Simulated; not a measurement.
**Single-point calculation of HfRu**

HfRu (Pm-3m, 2 atoms in the cell), computed with DFT, LDA, all-electron LAPW, Dirac equation with spin-orbit coupling; levels and slopes on a fine mesh.

The structure derives from an entry of the Crystallography Open Database. It belongs to a series of runs on one base structure; here: spin-orbit coupling on. Figures and captions count atoms from 1; the log counts them from 0 in places.

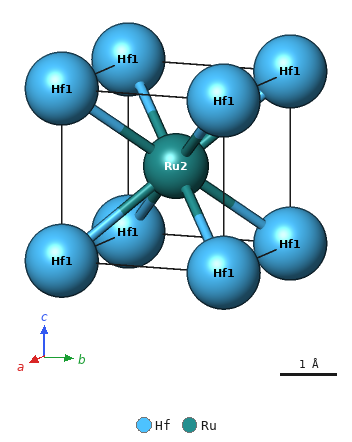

**Figure 1.** The structure as given in the input (ball-and-stick view of the cell of the calculation, seen slightly off an axis; atoms are numbered from 1 in the order of the input). An atom can appear more than once, as a periodic image.

**Input**
```yaml
crystal:
  lattice:
    - [3.18208548489, 0.0, 0.0]
    - [0.0, 3.18208548489, 0.0]
    - [0.0, 0.0, 3.18208548489]
  atoms:
    - { symbol: Hf, position: [0.0, 0.0, 0.0] }
    - { symbol: Ru, position: [0.5, 0.5, 0.5] }
kpoints:
  mp_grid: { grid: [12, 12, 12] }
scf:
  occupations: { method: fermi_dirac, width: 0.1 }
hamiltonian:
  xc: lda
  pseudopotentials: { kind: all_electron, lapw: { basis_error: 0.001 } }
magnetization:
  noncollinear: true
  spin_orbit: true
output:
  forces: true
  stress: true
  eigenvalues: true
  eigenstates:
    nscf_kmesh: { grid: [14, 14, 14] }
    de_dk: true
    e_range: [-14, 14]
checkpoint:
  write: ck
  write_wavefunctions: false
```

Machine: 1 thread of Arm Neoverse V1, 24 GiB of memory available, shared host.

Command:
```bash
dft run input.yaml --threads 1 --pin off --max-ram 3072MiB --backend cpu --events-out ev --progress --plain --runs-dir out
```

**The program's output**
```
LAPW: plane waves up to 8.502 Å⁻¹, error target 1.0e-3 eV per atom; Dirac's equation on spinors; Ru in spheres of 1.336 Å, 26 of its electrons in bands; Hf in spheres of 1.419 Å, 42 of its electrons in bands (how accurate: hamiltonian.pseudopotentials.lapw.basis_error, Limitations)
Engine: dft, aarch64-unknown-linux-gnu
Pseudopotentials: kind: all_electron
Pseudopotential: Hf, LAPW, valence charge 42, lapw/all_electron/dirac/gaussian/Hf, Dirac's equation, gaussian nucleus
Pseudopotential: Ru, LAPW, valence charge 26, lapw/all_electron/dirac/gaussian/Ru, Dirac's equation, gaussian nucleus
Functional definition: SPW92
  exchange = slater_x
  correlation = pw_c
non-collinear run that drives no moment, with spin-orbit: no starting moment large enough to seed its density (crystal.atoms[].spin), no starting occupations that ask for one, no magnetisation constraint and no magnetic field, so the semilocal B_xc is pinned to zero
Crystal: 2 atoms, lattice volume = 32.221 Å³
Basis set: ecut = 275.4301290826014 eV, 341 PW (Γ), exchange–correlation at level 2
Bands: 82, of which v1, the nominal top of the filled ones, is band 68 counted from 1 (67 counted from 0)
Symmetry: 48 space group operations + 48 with time reversal
Magnetic group: BNS 221.93 (UNI 1595), of the structure as read, at distance tolerance 3.2e-5 Å
k-points: 84 of 1728
Non-local potential: Hf, projectors of the file, none
Non-local potential: Ru, projectors of the file, none
Initial density: superposition of atomic densities (chi_scale 0.1, normalization cell, long waves kept (reshape's long-wave potential 0.00 eV rms))
Initial wavefunctions: plane waves of lowest kinetic energy (no species holds an atomic orbital)
Functional: x = slater, c = lda
iter 1 solved again at ethr=1.10e-3 eV; its pass at ethr=1.00e-1 eV (dr2=7.45e-1 eV) is discarded
SCF iter   1: F=—  HF=-533735.023237 eV  |F-HF|=—  |Δ(HF+E_count)|=         —  Δρ=4.94e-2  dr2=7.46e-1  dr2_m=0.00e0 (ungated)  ethr=1.10e-3  |M|=0.00e0 ∫|m|=0.00e0 μB  β_m=0.30  ⟨swp⟩=2.2  Hψ=42035  notcnv=0
preconditioner: auto → Kerker (q_TF=auto, 3.090 Å⁻¹)  [metal: Δε(μ)=0.227 eV  Ē_g=16.521 eV  σ=0.100 eV  W_gap=0.44  n_scr=18 (ndim 8)  ℏωp=37.0 eV  f_vac=0.000  D(μ)=0.32/eV (n_scr^D=0)]
spin=Noncollinear: Kerker preconditioning applied to the charge; magnetization (m_x, m_y, m_z) channels mix plain (no charge-response kernel on spin).
SCF iter   2: F=—  HF=-533734.355890 eV  |F-HF|=—  |Δ(HF+E_count)|=   6.67e-1  Δρ=3.03e-2  dr2=5.05e-1  dr2_m=0.00e0 (ungated)  ethr=1.10e-3  |M|=0.00e0 ∫|m|=0.00e0 μB  β_m=0.27  ⟨swp⟩=2.0  Hψ=21368  notcnv=0
SCF iter   3: F=—  HF=-533734.231849 eV  |F-HF|=—  |Δ(HF+E_count)|=   1.24e-1  Δρ=1.87e-2  dr2=1.10e-1  dr2_m=0.00e0 (ungated)  ethr=7.42e-4  |M|=0.00e0 ∫|m|=0.00e0 μB  β_m=0.49  ⟨swp⟩=2.0  Hψ=18518  notcnv=0
SCF iter   4: F=—  HF=-533734.175039 eV  |F-HF|=—  |Δ(HF+E_count)|=         —  Δρ=9.38e-3  dr2=4.94e-2  dr2_m=0.00e0 (ungated)  ethr=1.61e-4  |M|=0.00e0 ∫|m|=0.00e0 μB  β_m=0.44  ⟨swp⟩=2.0  Hψ=20522  notcnv=0
the basis was enlarged: its passes take 1.9 MiB over the memory plan, 1 of 1 planned eigensolver slots
SCF iter   5: F=—  HF=-533734.161761 eV  |F-HF|=—  |Δ(HF+E_count)|=   1.33e-2  Δρ=5.09e-3  dr2=1.15e-2  dr2_m=0.00e0 (ungated)  ethr=7.27e-5  |M|=0.00e0 ∫|m|=0.00e0 μB  β_m=0.72  ⟨swp⟩=2.0  Hψ=19459  notcnv=0
iter 6 solved again at ethr=1.47e-6 eV; its pass at ethr=1.69e-5 eV (dr2=9.99e-4 eV) is discarded
SCF iter   6: F=—  HF=-533734.162159 eV  |F-HF|=—  |Δ(HF+E_count)|=   3.98e-4  Δρ=1.77e-3  dr2=9.98e-4  dr2_m=0.00e0 (ungated)  ethr=1.47e-6  |M|=0.00e0 ∫|m|=0.00e0 μB  β_m=0.79  ⟨swp⟩=2.0  Hψ=34439  notcnv=0
SCF iter   7: F=—  HF=-533734.161645 eV  |F-HF|=—  |Δ(HF+E_count)|=   5.13e-4  Δρ=6.14e-4  dr2=1.52e-4  dr2_m=0.00e0 (ungated)  ethr=1.47e-6  |M|=0.00e0 ∫|m|=0.00e0 μB  β_m=0.90  ⟨swp⟩=2.0  Hψ=20524  notcnv=0
SCF iter   8: F=—  HF=-533734.161629 eV  |F-HF|=—  |Δ(HF+E_count)|=   1.62e-5  Δρ=1.68e-4  dr2=8.67e-6  dr2_m=0.00e0 (ungated)  ethr=2.24e-7  |M|=0.00e0 ∫|m|=0.00e0 μB  β_m=0.95  ⟨swp⟩=2.0  Hψ=20524  notcnv=0
SCF iter   9: F=—  HF=-533734.161629 eV  |F-HF|=—  |Δ(HF+E_count)|=   1.49e-7  Δρ=5.00e-5  dr2=1.46e-6  dr2_m=0.00e0 (ungated)  ethr=1.27e-8  |M|=0.00e0 ∫|m|=0.00e0 μB  β_m=0.87  ⟨swp⟩=2.0  Hψ=20524  notcnv=0
SCF iter  10: F=—  HF=-533734.161629 eV  |F-HF|=—  |Δ(HF+E_count)|=   2.93e-7  Δρ=2.53e-5  dr2=3.70e-7  dr2_m=0.00e0 (ungated)  ethr=2.15e-9  |M|=0.00e0 ∫|m|=0.00e0 μB  β_m=0.85  ⟨swp⟩=2.0  Hψ=20524  notcnv=0
SCF iter  11: F=—  HF=-533734.161629 eV  |F-HF|=—  |Δ(HF+E_count)|=   8.32e-8  Δρ=5.41e-6  dr2=9.68e-9  dr2_m=0.00e0 (ungated)  ethr=5.43e-10  |M|=0.00e0 ∫|m|=0.00e0 μB  β_m=0.93  ⟨swp⟩=2.0  Hψ=20524  notcnv=0
SCF iter  12: F=—  HF=-533734.161629 eV  |F-HF|=—  |Δ(HF+E_count)|=   1.16e-9  Δρ=1.60e-6  dr2=7.58e-10  dr2_m=0.00e0 (ungated)  ethr=2.14e-11 (applied; sched 1.42e-11)  |M|=0.00e0 ∫|m|=0.00e0 μB  β_m=0.96  ⟨swp⟩=2.0  Hψ=20524  notcnv=0
SCF iter  13: F=—  HF=-533734.161629 eV  |F-HF|=—  |Δ(HF+E_count)|=   2.33e-9  Δρ=1.70e-6  dr2=1.66e-9  dr2_m=0.00e0 (ungated)  ethr=2.14e-11 (applied; sched 1.12e-12)  |M|=0.00e0 ∫|m|=0.00e0 μB  β_m=0.96  ⟨swp⟩=2.0  Hψ=20524  notcnv=0
SCF iter  14: F=—  HF=-533734.161629 eV  |F-HF|=—  |Δ(HF+E_count)|=   3.26e-9  Δρ=6.17e-7  dr2=1.96e-10  dr2_m=0.00e0 (ungated)  ethr=2.14e-11 (applied; sched 1.12e-12)  |M|=0.00e0 ∫|m|=0.00e0 μB  β_m=0.91  ⟨swp⟩=2.0  Hψ=20524  notcnv=0
SCF iter  15: F=—  HF=-533734.161629 eV  |F-HF|=—  |Δ(HF+E_count)|=  1.16e-10  Δρ=1.82e-7  dr2=1.35e-11  dr2_m=0.00e0 (ungated)  ethr=2.14e-11 (applied; sched 1.00e-12)  |M|=0.00e0 ∫|m|=0.00e0 μB  β_m=0.82  ⟨swp⟩=2.0  Hψ=20524  notcnv=0
SCF iter  16: F=-533734.161629 eV  HF=-533734.161629 eV  |F-HF|=1.16e-10  |Δ(HF+E_count)|=  3.49e-10  Δρ=5.20e-8  dr2=1.05e-12  dr2_m=0.00e0 (ungated)  ethr=2.14e-11 (applied; sched 1.00e-12)  |M|=0.00e0 ∫|m|=0.00e0 μB  ⟨swp⟩=2.0  Hψ=20524  notcnv=0
SCF 1 converged in 16 iterations: F = -533734.161629 eV  dr2 = 1.05e-12
```

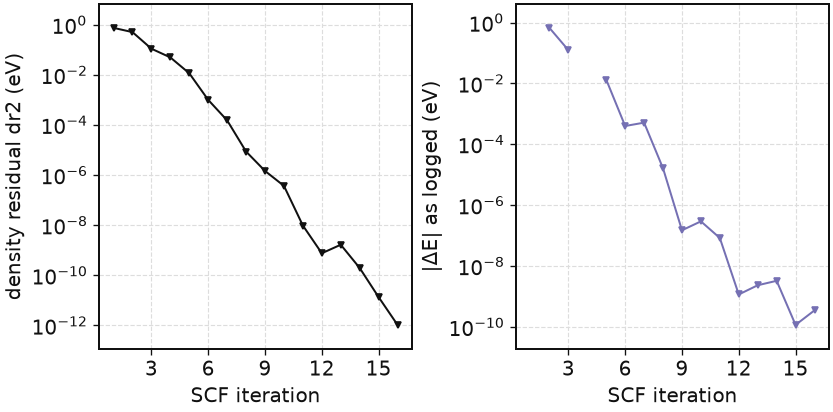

**Figure 2.** Convergence of the self-consistent field: density residual dr2 and size of the energy change against the SCF iteration. The residual comes down, with one marked jump up, by a factor of about 2, at step 13.

```
NSCF: frozen V_eff on 120 k-points
SCF converged after 16 iterations
Magnetization: |M| = 0.0000 μB,  M = (+0.0000, +0.0000, +0.0000) μB
Absolute magnetization: 0.0000 μB (∫|m|)
  site 0: m = (+0.0000, +0.0000, +0.0000) μB, |m| = 0.0000 μB  (R = 1.42 Å)
  site 1: m = (+0.0000, +0.0000, +0.0000) μB, |m| = 0.0000 μB  (R = 1.34 Å)
Free energy (F): -533734.161629 eV
Harris-Foulkes:  -533734.161629 eV  (|F-HF|=1.16e-10)
Internal energy: -533734.145064 eV  (E = F + TS)
E sigma→0 (E₀):  -533734.153346 eV
Entropy (-TS):   -0.016564 eV (-8.282 meV/atom)
Fermi energy:    24.837414 eV
--- Per-component energies (eV) ---
  E_band       = -6173.936470
  E_kinetic    = 587088.311063
  E_xc         = -11709.209030
  E_electrostatic = -1109113.247098  (all electrons and nuclei)
  E_smearing   = -0.016564  (= −TS)
  E_closure    = 0.000000  (closes the sum)
  E_atoms      = -533713.600358  (free atoms, spherical and without spin; not in F)
  Σ components = -533734.161629   (vs F -533734.161629, Δ=0.00e0)
  Basis errors (estimates in eV, not in F): energy 2.6e-4 per atom: plane waves 2.2e-4 (1.1e-4 summed), levels above the bands 3.0e-43, relativity 7.1e-9, radial functions 3.9e-5, core shells 1.1e-6; eigenvalues (radial functions only) 2.6e-6; not estimated: angular momenta, meshes, grids; target (lapw.basis_error) 1.0e-3; muffin-tin radii Ru 1.336 Å, Hf 1.419 Å
--- Forces (eV/Å), atoms counted from 1 ---
  atom   1  Hf    -0.00000000     0.00000000    -0.00000000
  atom   2  Ru     0.00000000    -0.00000000     0.00000000
  max |Σ_I F_I| component: 2.49e-27 eV/Å
--- Stress (GPa, compression-positive) ---
       -0.157816       0.000000       0.000000
        0.000000      -0.157816       0.000000
        0.000000       0.000000      -0.157816
  P = ⅓ Tr σ = -0.1578 GPa (-1.578 kbar)
--- Band table (eV; the first three rows and the last of 84) ---
  k-point 0: bands = ["-389.6616", "-389.6616", "-331.0619", "-331.0619", "-331.0619", "-331.0619", "-247.2647", "-247.2647", "-247.2647", "-247.2647", "-242.9466", "-242.9466", "-242.9466", "-242.9466", "-242.9120", "-242.9120", "-182.2143", "-182.2143", "-182.2143", "-182.2143", "-171.4827", "-171.4827", "-171.4827", "-171.4827", "-171.4754", "-171.4754", "-47.6406", "-47.6406", "-36.8192", "-36.8192", "-20.0784", "-20.0784", "-16.6353", "-16.6353", "-16.6353", "-16.6353", "-11.1258", "-11.1258", "-3.2758", "-3.2758", "-3.2758", "-3.2758", "12.2619", "12.2619", "12.2619", "12.2619", "12.2633", "12.2633", "14.0009", "14.0009", "14.0009", "14.0009", "14.0101", "14.0101", "14.0111", "14.0111", "16.7968", "16.7968", "19.5708", "19.5708", "19.5708", "19.5708", "23.0269", "23.0269", "23.0269", "23.0269", "23.2554", "23.2554", "27.0000", "27.0000", "27.0000", "27.0000", "30.6462", "30.6462", "30.6462", "30.6462", "31.1091", "31.1091", "32.5759", "32.5759", "34.1494", "34.1494"]
  k-point 1: bands = ["-389.6616", "-389.6616", "-331.0619", "-331.0619", "-331.0619", "-331.0619", "-247.2647", "-247.2647", "-247.2647", "-247.2647", "-242.9466", "-242.9466", "-242.9466", "-242.9466", "-242.9120", "-242.9120", "-182.2143", "-182.2143", "-182.2143", "-182.2143", "-171.4827", "-171.4827", "-171.4827", "-171.4827", "-171.4754", "-171.4754", "-47.6401", "-47.6401", "-36.8181", "-36.8181", "-20.0794", "-20.0794", "-16.6396", "-16.6396", "-16.6342", "-16.6342", "-11.1319", "-11.1319", "-3.3035", "-3.3035", "-3.2751", "-3.2751", "12.2611", "12.2611", "12.2615", "12.2615", "12.2629", "12.2629", "13.9998", "13.9998", "14.0006", "14.0006", "14.0091", "14.0091", "14.0102", "14.0102", "16.9582", "16.9582", "19.6476", "19.6476", "19.6938", "19.6938", "23.0079", "23.0079", "23.0496", "23.0496", "23.2644", "23.2644", "26.8127", "26.8127", "27.0634", "27.0634", "29.8906", "29.8906", "30.2222", "30.2222", "30.7736", "30.7736", "32.8509", "32.8509", "34.3161", "34.3161"]
  k-point 2: bands = ["-389.6616", "-389.6616", "-331.0619", "-331.0619", "-331.0619", "-331.0619", "-247.2647", "-247.2647", "-247.2647", "-247.2647", "-242.9466", "-242.9466", "-242.9466", "-242.9466", "-242.9120", "-242.9120", "-182.2143", "-182.2143", "-182.2143", "-182.2143", "-171.4827", "-171.4827", "-171.4827", "-171.4827", "-171.4754", "-171.4754", "-47.6387", "-47.6387", "-36.8150", "-36.8150", "-20.0823", "-20.0823", "-16.6513", "-16.6513", "-16.6311", "-16.6311", "-11.1489", "-11.1489", "-3.3780", "-3.3780", "-3.2734", "-3.2734", "12.2591", "12.2591", "12.2605", "12.2605", "12.2617", "12.2617", "13.9972", "13.9972", "13.9977", "13.9977", "14.0064", "14.0064", "14.0103", "14.0103", "17.4241", "17.4241", "19.8735", "19.8735", "20.0328", "20.0328", "22.9615", "22.9615", "23.0788", "23.0788", "23.3336", "23.3336", "26.2987", "26.2987", "27.2092", "27.2092", "28.7204", "28.7204", "29.1359", "29.1359", "30.4154", "30.4154", "32.1090", "32.1090", "35.6537", "35.6537"]
  k-point 83: bands = ["-389.6616", "-389.6616", "-331.0619", "-331.0619", "-331.0619", "-331.0619", "-247.2647", "-247.2647", "-247.2647", "-247.2647", "-242.9466", "-242.9466", "-242.9466", "-242.9466", "-242.9120", "-242.9120", "-182.2143", "-182.2143", "-182.2143", "-182.2143", "-171.4827", "-171.4827", "-171.4827", "-171.4827", "-171.4754", "-171.4754", "-47.6194", "-47.6194", "-36.7606", "-36.7606", "-20.1425", "-20.1425", "-16.7240", "-16.7240", "-16.7240", "-16.7240", "-11.3528", "-11.3528", "-3.7460", "-3.7460", "-3.7460", "-3.7460", "12.2598", "12.2598", "12.2598", "12.2598", "12.2684", "12.2684", "13.9893", "13.9893", "14.0066", "14.0066", "14.0164", "14.0164", "14.0164", "14.0164", "21.4404", "21.4404", "21.9372", "21.9372", "21.9372", "21.9372", "22.8250", "22.8250", "22.9460", "22.9460", "22.9460", "22.9460", "24.9479", "24.9479", "24.9479", "24.9479", "31.3824", "31.3824", "31.3824", "31.3824", "32.0654", "32.0654", "34.1461", "34.1461", "34.3906", "34.3906"]
--- Fermi surface from the table of eigenstates, both spin states counted (twice the sheets' area in a run without spin) ---
  How far the three rows differ hints at the mesh's error and does not bound it.
  reading                E - E_F (eV)   area (Å⁻²)  resistivity times mean free path along x, y, z (Ω·m²), under one mean free path over the surface
  by tetrahedra                0.0031       14.543  2.1021e-15  2.1021e-15  2.1021e-15
  by the states' slopes        0.0288       15.325  1.9949e-15  1.9949e-15  1.9949e-15
  on every second point       -0.0243       10.472  2.9194e-15  2.9194e-15  2.9194e-15
```

**Summary**

- outcome: converged
- space group (tolerance 0.01 Å): Pm-3m (221)
- electrons in bands (core shells apart): 68
- free energy: −533734.1616 eV
- Fermi energy: 24.837 eV
- net moment of the cell: 0.00 μB
- integrated absolute moment: 0.00 μB
- pressure: −0.16 GPa
- largest force (length of the vector): under 0.001 eV/Å
- wall time: 13 min
- peak memory: 0.99 GiB
